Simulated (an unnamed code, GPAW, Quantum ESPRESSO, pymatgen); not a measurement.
**TiSb2: relaxed cells against the measured structure**

A determination of TiSb2 (doi:10.1021/ic070284p, 2007; from the Crystallography Open Database) has the symmetry I4/mcm by its coordinates and, in the standard setting, a = 6.6600 Å, c = 5.8180 Å, at 293 K. Of 1 other database entry left by a screen for date, conditions and known doubts (one for each paper, copies merged, outliers from papers on other subjects dropped), 1 agrees within 0.3 % on the edges; its volume differs by -0.4 %. The calculations give a static lattice, without the thermal and zero-point expansion that the measured cell holds, so a cell somewhat smaller than measured can be the better one. How near does each level of theory come, and at what cost?

Program: the unnamed code. Level of theory: plane-wave DFT, scalar-relativistic, without spin-orbit coupling; levels PBEsol, LDA, r2SCAN, r2SCAN+rVV10 and PBEsol-D3(BJ), program as each step says. Results are calculated unless marked as measured.

## 1. The starting structure

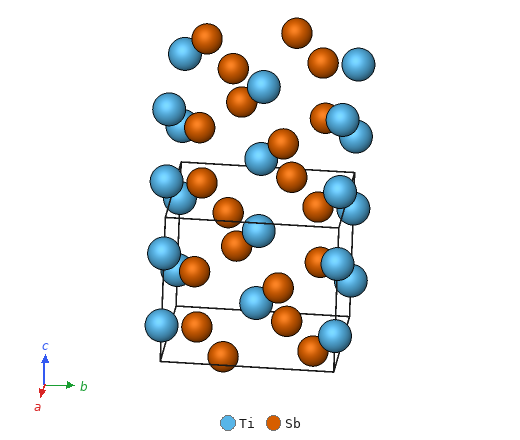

The starting structure, seen slightly off an axis (titanium blue, antimony orange). 1×1×2 cells are drawn. This picture shows the conventional cell, with its axes. Some periodic images of atoms are drawn too.

## 2. PBEsol, the base run

The work starts with PBEsol at the base settings of this series. The cutoff is 420 eV.

input.yaml reads:

```yaml
crystal:
  lattice:
    - [-3.33, 3.33, 2.909]
    - [3.33, -3.33, 2.909]
    - [3.33, 3.33, -2.909]
  atoms:
    - { symbol: Ti, position: [0.25, 0.25, 0.0] }
    - { symbol: Ti, position: [0.75, 0.75, 0.0] }
    - { symbol: Sb, position: [0.65156, 0.15156, 0.80312] }
    - { symbol: Sb, position: [0.15156, 0.34844, 0.5] }
    - { symbol: Sb, position: [0.34844, 0.84844, 0.19688] }
    - { symbol: Sb, position: [0.84844, 0.65156, 0.5] }
kpoints:
  mp_grid: { grid: [8, 8, 8] }
scf:
  occupations: { method: fermi_dirac, width: 0.05 }
hamiltonian:
  xc: pbesol
  pseudopotentials: { kind: paw, paw: { folder: soft_1 }, xc_functional: pbe }
relax:
  f_tol: 0.01
  max_steps: 60
  cell: { stress_tol: 0.02 }
output:
  forces: true
  stress: true
  write_density: true
  write_potential: true
  elf: true
  volumetric_format: npy
```

On the command line:

```
> dft run input.yaml --threads 4 --pin off --max-ram 10240MiB --backend cpu --events-out ev --progress --plain --runs-dir out
```

Numbers of over 12 decimals in the logs are rounded to 6 here.

The log of the run:

```text
Engine: dft, aarch64-unknown-linux-gnu
Pseudopotentials: kind: paw
Pseudopotential: Ti, paw, valence charge 12, recommended cutoff 420 eV (normal), soft_1/Ti.paw
Pseudopotential: Sb, paw, valence charge 15, recommended cutoff 420 eV (normal), soft_1/Sb.paw
Functional definition: PBEsol
  exchange = pbesol_x
  correlation = pbesol_c
Crystal: 6 atoms, lattice volume = 129.030 Å³
Basis set: ecut = 420 eV, 2513 PW (Γ), exchange–correlation on 80×80×80 points (8 copies of the dense FFT grid, shifted against one another)
Bands: 51, of which v1, the nominal top of the filled ones, is band 42 counted from 1 (41 counted from 0)
Symmetry: 16 space group operations
Space group: I4/mcm (ITA 140), of the structure as read, at distance tolerance 5.1e-5 Å
k-points: 59 of 512
Non-local potential: Ti, projectors of the file, l = 0: 3, l = 1: 2, l = 2: 3, l = 3: 1
Non-local potential: Sb, projectors of the file, l = 0: 2, l = 1: 2, l = 2: 2, l = 3: 1
PAW form: soft (Blöchl's): semilocal exchange-correlation on the pseudo side does not see the compensation charge
PAW frozen core: Ti, regenerated for the run's functional, and the local potential with it (the file was generated under x = pbe(κ = 0.804, μ = 0.219515), c = pbe(β = 0.066725))
PAW frozen core: Sb, regenerated for the run's functional, and the local potential with it (the file was generated under x = pbe(κ = 0.804, μ = 0.219515), c = pbe(β = 0.066725))
PAW one-centre angular grid: Ti, 590 points (default); XC on 64 Gauss nodes
PAW one-centre angular grid: Sb, 590 points (default); XC on 64 Gauss nodes
Initial density: superposition of atomic densities (chi_scale 0.1, normalization cell, long waves kept (reshape's long-wave potential 0.00 eV rms))
Initial wavefunctions: pseudopotential atomic-orbital guess
Functional: x = pbesol(κ = 0.804, μ = 0.123457), c = pbesol(β = 0.046)
SCF iter   1: F=—  HF=-30588.923440 eV  |F-HF|=—  |Δ(HF+E_count)|=         —  Δρ=1.17e-1  dr2=4.80e1  ethr=3.10e-3  ⟨swp⟩=6.8  Hψ=10915  notcnv=0  defer=1
preconditioner: auto → Kerker (q_TF=auto, 2.540 Å⁻¹)  [metal: Δε(μ)=0.018 eV  Ē_g=18.729 eV  σ=0.050 eV  W_gap=0.09  n_scr=42 (ndim 8)  ℏωp=27.0 eV  f_vac=0.000  D(μ)=3.87/eV (n_scr^D=18)]
SCF iter   2: F=—  HF=-30585.296633 eV  |F-HF|=—  |Δ(HF+E_count)|=    3.63e0  Δρ=5.92e-2  dr2=1.48e1  ethr=3.10e-3  ⟨swp⟩=3.2  Hψ=4954  notcnv=0  defer=50
SCF iter   3: F=—  HF=-30583.358533 eV  |F-HF|=—  |Δ(HF+E_count)|=    1.94e0  Δρ=1.32e-2  dr2=7.78e-1  ethr=3.10e-3  ⟨swp⟩=3.4  Hψ=5206  notcnv=0  defer=49
SCF iter   4: F=—  HF=-30583.249454 eV  |F-HF|=—  |Δ(HF+E_count)|=   1.09e-1  Δρ=2.56e-3  dr2=8.56e-3  ethr=9.26e-4  ⟨swp⟩=2.7  Hψ=4045  notcnv=0  defer=65
SCF iter   5: F=—  HF=-30583.249811 eV  |F-HF|=—  |Δ(HF+E_count)|=   3.57e-4  Δρ=6.63e-4  dr2=7.36e-4  ethr=1.02e-5  ⟨swp⟩=2.1  Hψ=4256  notcnv=0  defer=65
SCF iter   6: F=—  HF=-30583.249692 eV  |F-HF|=—  |Δ(HF+E_count)|=   1.19e-4  Δρ=1.85e-4  dr2=6.95e-5  ethr=8.77e-7  ⟨swp⟩=2.2  Hψ=3802  notcnv=0  defer=65
SCF iter   7: F=—  HF=-30583.249674 eV  |F-HF|=—  |Δ(HF+E_count)|=   1.74e-5  Δρ=3.97e-5  dr2=2.08e-6  ethr=8.27e-8  ⟨swp⟩=2.0  Hψ=4938  notcnv=0  defer=65
SCF iter   8: F=—  HF=-30583.249674 eV  |F-HF|=—  |Δ(HF+E_count)|=   5.71e-7  Δρ=1.24e-5  dr2=2.09e-7  ethr=2.47e-9  ⟨swp⟩=2.0  Hψ=5221  notcnv=0  defer=65
SCF iter   9: F=-30583.249674 eV  HF=-30583.249674 eV  |F-HF|=2.77e-9  |Δ(HF+E_count)|=   5.36e-8  Δρ=2.56e-6  dr2=7.11e-9  ethr=1.19e-10  ⟨swp⟩=8.1  Hψ=16996  notcnv=0
SCF 1 converged in 9 iterations: F = -30583.249674 eV  dr2 = 7.11e-9
  greatest PAW one-centre occupation: 0.998 electrons in one spin orbital (limit 2), on the Ti atom at site 1 (counted from 0), in its partial waves of l = 0
relax step   1: F+E_penalty+E_count = -30583.24967386 eV  Δ(F+E_penalty+E_count) = +0.000e0 eV  max|allowed force component| = 1.199e-1 eV/Å  Δτ_max = 0.0000 Å  P = -2.230 GPa  Ω = 129.030 Å³  (9 SCF iters, dr2 threshold 1.00e-7 eV, accepted)
[...]
relax step   2: F+E_penalty+E_count = -30583.24094380 eV  Δ(F+E_penalty+E_count) = +8.730e-3 eV  max|allowed force component| = 1.631e-1 eV/Å  Δτ_max = 0.0321 Å  P = +3.042 GPa  Ω = 122.123 Å³  energy of the carried Pulay correction = +1.048e-3 eV  (7 SCF iters, dr2 threshold 6.00e-7 eV, rejected (line search))
[...]
relax step   3: F+E_penalty+E_count = -30583.28218956 eV  Δ(F+E_penalty+E_count) = -3.252e-2 eV  max|allowed force component| = 1.022e-2 eV/Å  Δτ_max = 0.0124 Å  P = -0.259 GPa  Ω = 126.121 Å³  energy of the carried Pulay correction = +4.346e-4 eV  (10 SCF iters, accepted)
[...]
relax step   4: F+E_penalty+E_count = -30583.28267508 eV  Δ(F+E_penalty+E_count) = -4.855e-4 eV  max|allowed force component| = 8.959e-3 eV/Å  Δτ_max = 0.0001 Å  P = +0.008 GPa  Ω = 125.741 Å³  energy of the carried Pulay correction = +4.920e-4 eV  (6 SCF iters, dr2 threshold 4.29e-7 eV, accepted)
[...]
relax step   5: F+E_penalty+E_count = -30583.28272355 eV  Δ(F+E_penalty+E_count) = -4.847e-5 eV  max|allowed force component| = 5.024e-3 eV/Å  Δτ_max = 0.0016 Å  P = -0.010 GPa  Ω = 125.768 Å³  energy of the carried Pulay correction = +4.879e-4 eV  (6 SCF iters, accepted)
[...]
relax step   6: F+E_penalty+E_count = -30583.28221444 eV  Δ(F+E_penalty+E_count) = +5.091e-4 eV  max|allowed force component| = 5.052e-3 eV/Å  Δτ_max = 0.0000 Å  P = -0.008 GPa  Ω = 125.768 Å³  stress off target by 1.11e-2 GPa  SCF on the basis re-selected at this cell (its energy is not comparable with the rows above)  (9 SCF iters)
basis re-selected at this cell: Δ(F+E_penalty+E_count) = +5.091e-4 eV, ΔP = +0.002 GPa vs the last step (what re-selecting the basis moved, of the pressure what is left beyond the Pulay correction that the steps carried, after the strain that the cell walked since its last selection, with what the two solves' SCF thresholds leave and, on support functions, any second-order correction that the steps lacked; it is no m [...]
SCF converged after 9 iterations
Free energy (F): -30583.282214 eV
Harris-Foulkes:  -30583.282214 eV  (|F-HF|=0.00e0)
Internal energy: -30583.269071 eV  (E = F + TS)
E sigma→0 (E₀):  -30583.275643 eV
Entropy (-TS):   -0.013144 eV (-2.191 meV/atom)
Fermi energy:    14.172540 eV
--- Per-component energies (eV) ---
  E_band       = -723.479203
  E_kinetic    = 1224.186192
  E_local      = -6995.879798  (includes V_loc(G=0)·N_el)
  E_nonlocal   = 1695.745450
  E_hartree    = 2899.190217
  E_xc         = -626.898489
  E_vxc        = -658.359766  (∫ρ·V_xc dr)
  E_paw        = -19912.749201  (= ΣΔE_a)
  E_vpaw       = -1787.552108  (= ΣTr[D̂ρ^β])
  E_aug_tail   = 0.000391  (compensation charges beyond the density's cutoff)
  E_ewald      = -8868.470023
  E_core_change = 1.606189  (= ΣΔE_core)
  E_smearing   = -0.013144  (= −TS)
  E_closure    = -0.000000  (closes the sum)
  Σ components = -30583.282214   (vs F -30583.282214, Δ=0.00e0)
--- Forces (eV/Å), atoms counted from 1 ---
  atom   1  Ti     0.00000000    -0.00000000     0.00000000
  atom   2  Ti    -0.00000000     0.00000000     0.00000000
  atom   3  Sb    -0.00505232    -0.00505232     0.00000000
  atom   4  Sb     0.00505232    -0.00505232     0.00000000
  atom   5  Sb     0.00505232     0.00505232     0.00000000
  atom   6  Sb    -0.00505232     0.00505232    -0.00000000
  max |Σ_I F_I| component: 6.94e-18 eV/Å
--- Stress (GPa, compression-positive) ---
       -0.011076       0.000000       0.000000
        0.000000      -0.011076       0.000000
        0.000000      -0.000000      -0.001626
  P = ⅓ Tr σ = -0.0079 GPa (-0.079 kbar)
--- Band table (eV; the first three rows and the last of 59) ---
  k-point 0: bands = [... 38 lower, 11.0729, 11.7036, 12.4538, 13.2499, 14.5425, 14.9873, 15.6316, 15.6316, ... 5 higher]
  k-point 1: bands = [... 38 lower, 11.6184, 11.6675, 12.3445, 13.1488, 14.7827, 15.1371, 15.4816, 15.7706, ... 5 higher]
  k-point 2: bands = [... 38 lower, 12.0798, 12.2916, 12.4135, 12.9373, 14.8679, 15.2114, 15.7197, 15.9544, ... 5 higher]
  k-point 58: bands = [... 38 lower, 13.5210, 13.5948, 13.6410, 14.7645, 14.7645, 14.8311, 14.9539, 16.1723, ... 5 higher]
--- Relaxed structure (5 steps of the walk, 4 accepted, 1 SCFs on fresh bases) ---
  F+E_penalty+E_count = -30583.28221444 eV   max|allowed force component| = 5.052e-3 eV/Å   (the final SCF, on the basis selected at the relaxed cell)
  cell:  # Å, volume = 125.7681 Å³
    - [-3.317959, 3.317959, 2.856068]
    - [3.317959, -3.317959, 2.856068]
    - [3.317959, 3.317959, -2.856068]
  atoms:
    - { symbol: Ti, position: [0.25, 0.25, 0] }
    - { symbol: Ti, position: [0.75, 0.75, 0] }
    - { symbol: Sb, position: [0.653053, 0.153053, 0.806106] }
    - { symbol: Sb, position: [0.153053, 0.346947, 0.500000] }
    - { symbol: Sb, position: [0.346947, 0.846947, 0.193894] }
    - { symbol: Sb, position: [0.846947, 0.653053, 0.500000] }
```

The job ended after 38 s (4 threads of Arm Neoverse V1, shared host; peak memory 0.67 GiB).

The PAW files were generated with PBE; the program regenerates their frozen core and local potential for this functional.

The steps of the relaxation:

| step | energy less that of the first step (eV) | largest force component (eV/Å) | pressure (GPa) | volume (Å³) |
| --- | --- | --- | --- | --- |
| 1 | 0.0000 | 0.1199 | -2.23 | 129.03 |
| 2 | 0.0087 | 0.1631 | 3.04 | 122.12 |
| 3 | -0.0325 | 0.0102 | -0.26 | 126.12 |
| 4 | -0.0330 | 0.0090 | 0.01 | 125.74 |
| 5 | -0.0331 | 0.0050 | -0.01 | 125.77 |
| 6* | -0.0325 | 0.0051 | -0.01 | 125.77 |

Relaxation steps marked * repeat the geometry before them on a plane-wave basis chosen anew for their cell, so energy and pressure can jump there. Relaxation step 2 was tried and not accepted.

Forces are held to the 16 operations that the run works with; a distortion that breaks them can't arise in this run.

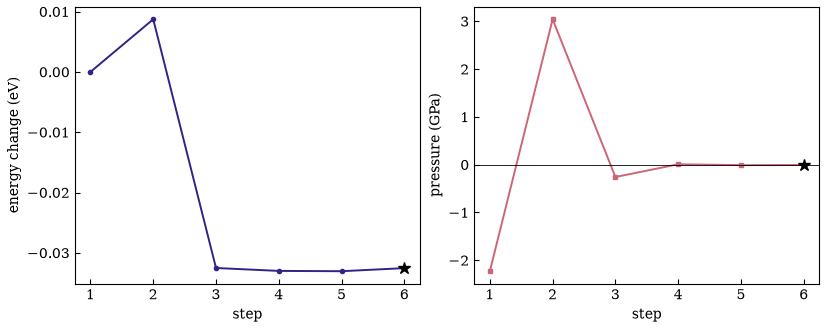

Energy and pressure along the relaxation. Stars mark steps on a basis chosen anew.

| conventional cell, symmetrised | before | after | change |
| --- | --- | --- | --- |
| a (Å) | 6.660 | 6.636 | -0.4 % |
| b (Å) | 6.660 | 6.636 | -0.4 % |
| c (Å) | 5.818 | 5.712 | -1.8 % |
| volume (Å³/atom) | 21.51 | 20.96 | -2.5 % |

The atoms that moved most (Å, as changes of fractional coordinates times the final cell):

| atom | dx | dy | dz | length |
| --- | --- | --- | --- | --- |
| Sb3 | 0.010 | 0.010 | 0.000 | 0.014 |
| Sb6 | 0.010 | -0.010 | 0.000 | 0.014 |
| Sb5 | -0.010 | -0.010 | 0.000 | 0.014 |
| Sb4 | -0.010 | 0.010 | 0.000 | 0.014 |

Final coordinates:

```
Ti Sb
1.0
    -3.31796    3.31796    2.85607
     3.31796   -3.31796    2.85607
     3.31796    3.31796   -2.85607
Ti Sb
2 4
Direct
  0.25000 0.25000 0.00000
  0.75000 0.75000 0.00000
  0.65305 0.15305 0.80611
  0.15305 0.34695 0.50000
  0.34695 0.84695 0.19389
  0.84695 0.65305 0.50000
```

Conventional cell: a = 6.6359 Å (-0.36 %), c = 5.7121 Å (-1.82 %); volume 20.961 Å³ an atom.

PBEsol: volume error -2.5 %.

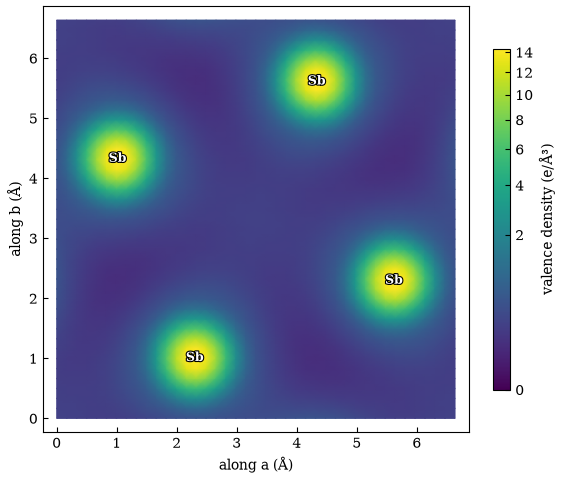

Valence density in the ab plane of the conventional cell at fractional z = 0.000, with atoms of Sb within 0.2 Å of it. It is the smooth field of the valence electrons, not physical close to the nuclei. The colour scale is stretched toward low values.

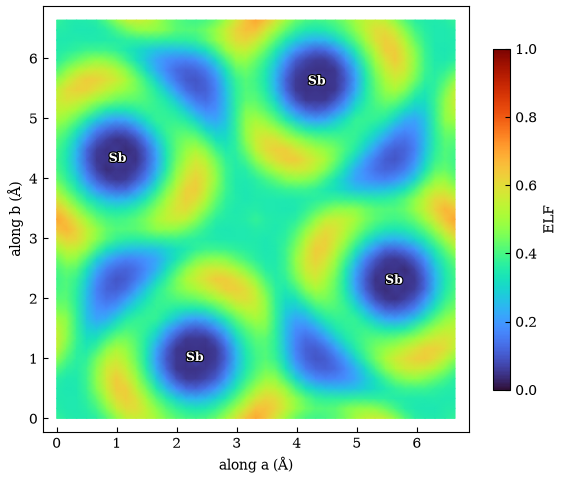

ELF in the ab plane of the conventional cell at fractional z = 0.000, with atoms of Sb within 0.2 Å of it. It is the smooth field of the valence electrons, not physical close to the nuclei.

## 3. LDA

The local density approximation comes next; it usually gives cells that are too small.

input.yaml, as its differences from that of step 2:

```diff
@@ -17,3 +17,3 @@
 hamiltonian:
-  xc: pbesol
+  xc: lda
   pseudopotentials: { kind: paw, paw: { folder: soft_1 }, xc_functional: pbe }
@@ -26,5 +26 @@
   stress: true
-  write_density: true
-  write_potential: true
-  elf: true
-  volumetric_format: npy
```

The log of the run:

```text
[...]
Crystal: 6 atoms, lattice volume = 129.030 Å³
Basis set: ecut = 420 eV, 2513 PW (Γ)
Bands: 51, of which v1, the nominal top of the filled ones, is band 42 counted from 1 (41 counted from 0)
Symmetry: 16 space group operations
[...]
k-points: 59 of 512
[...]
cell:  # Å, volume = 122.7353 Å³
    - [-3.289651, 3.289651, 2.835370]
    - [3.289651, -3.289651, 2.835370]
    - [3.289651, 3.289651, -2.835370]
  atoms:
    - { symbol: Ti, position: [0.25, 0.25, 0] }
    - { symbol: Ti, position: [0.750000, 0.750000, 0] }
    - { symbol: Sb, position: [0.653310, 0.153310, 0.806620] }
    - { symbol: Sb, position: [0.153310, 0.346690, 0.5] }
    - { symbol: Sb, position: [0.346690, 0.846690, 0.193380] }
    - { symbol: Sb, position: [0.846690, 0.653310, 0.5] }
[key lines of the parts left out:]
SCF converged after 6 iterations
Free energy (F): -30247.059524 eV
Fermi energy:    14.416811 eV
P = ⅓ Tr σ = 0.0016 GPa (0.016 kbar)
```

Elapsed: 35 s, on 4 threads; peak memory 0.64 GiB; 2.3 min of CPU time.

Conventional cell: a = 6.5793 Å (-1.21 %), c = 5.6707 Å (-2.53 %); volume 20.456 Å³ an atom.

LDA: volume error -4.9 %, against -2.5 % for PBEsol; the edges move by 0.85 % at most.

## 4. PBEsol, fixed cell

Holding the measured cell shows how hard the functional pushes on it, and relaxing the atoms shows whether the given positions are at rest.

input.yaml, as its differences from that of step 3:

```diff
@@ -17,3 +17,3 @@
 hamiltonian:
-  xc: lda
+  xc: pbesol
   pseudopotentials: { kind: paw, paw: { folder: soft_1 }, xc_functional: pbe }
@@ -22,3 +22,2 @@
   max_steps: 60
-  cell: { stress_tol: 0.02 }
 output:
```

The log of the run:

```text
[...]
F+E_penalty+E_count = -30583.25400347 eV   max|allowed force component| = 2.231e-3 eV/Å
  atoms:
    - { symbol: Ti, position: [0.250000, 0.250000, 0] }
    - { symbol: Ti, position: [0.750000, 0.750000, 0] }
    - { symbol: Sb, position: [0.652907, 0.152907, 0.805815] }
    - { symbol: Sb, position: [0.152907, 0.347093, 0.5] }
    - { symbol: Sb, position: [0.347093, 0.847093, 0.194185] }
    - { symbol: Sb, position: [0.847093, 0.652907, 0.5] }
[key lines of the parts left out:]
SCF converged after 6 iterations
Free energy (F): -30583.254003 eV
Fermi energy:    13.697137 eV
P = ⅓ Tr σ = -2.2937 GPa (-22.937 kbar)
```

Wall time 14 s (4 threads); peak memory 0.66 GiB.

Fixed cell: the pressure is -2.3 GPa, so this level wants a smaller cell; atoms move by 0.013 Å at most.

## 5. r2SCAN

One rung up, r2SCAN tells covalent, metallic and weak bonds apart. The cutoff is 500 eV.

input.yaml, as its differences from that of step 4:

```diff
@@ -17,4 +17,4 @@
 hamiltonian:
-  xc: pbesol
-  pseudopotentials: { kind: paw, paw: { folder: soft_1 }, xc_functional: pbe }
+  xc: r2scan
+  pseudopotentials: { kind: paw, paw: { folder: soft_1 } }
 relax:
@@ -22,2 +22,3 @@
   max_steps: 60
+  cell: { stress_tol: 0.02 }
 output:
```

The log of the run:

```text
[...]
Crystal: 6 atoms, lattice volume = 129.030 Å³
Basis set: ecut = 500 eV, 3251 PW (Γ), exchange–correlation on 180×180×180 points (64 copies of the dense FFT grid, shifted against one another)
Bands: 51, of which v1, the nominal top of the filled ones, is band 42 counted from 1 (41 counted from 0)
Symmetry: 16 space group operations
[...]
k-points: 59 of 512
[...]
cell:  # Å, volume = 130.1765 Å³
    - [-3.348008, 3.348008, 2.903352]
    - [3.348008, -3.348008, 2.903352]
    - [3.348008, 3.348008, -2.903352]
  atoms:
    - { symbol: Ti, position: [0.250000, 0.250000, 0] }
    - { symbol: Ti, position: [0.75, 0.75, 0] }
    - { symbol: Sb, position: [0.651835, 0.151835, 0.803671] }
    - { symbol: Sb, position: [0.151835, 0.348165, 0.5] }
    - { symbol: Sb, position: [0.348165, 0.848165, 0.196329] }
    - { symbol: Sb, position: [0.848165, 0.651835, 0.5] }
[key lines of the parts left out:]
SCF converged after 6 iterations
Free energy (F): -31008.068250 eV
Fermi energy:    13.686925 eV
P = ⅓ Tr σ = 0.0009 GPa (0.009 kbar)
```

Elapsed: 64 s, on 4 threads; peak memory 1.1 GiB; 4.1 min of CPU time.

The PAW files were generated with PBE; the program regenerates their frozen core for this functional.

Conventional cell: a = 6.6960 Å (+0.54 %), c = 5.8067 Å (-0.19 %); volume 21.696 Å³ an atom.

r2SCAN: volume error +0.9 %, against -2.5 % for PBEsol; the edges move by 1.66 % at most.

[end of part 1 of 2]

[Logs are printed without paths, hosts, clocks, repeated set-up lines and the standing remarks that a program may print on its own settings, such as how far it seeks lower states.]

[Hosts, paths, dates, database ids (printed as entryN), source tags and the programs' standing remarks are cut or masked in the printed files.]

[Quantum ESPRESSO's closing line is left out.]

[This study's Quantum ESPRESSO runs used version 7.5.]
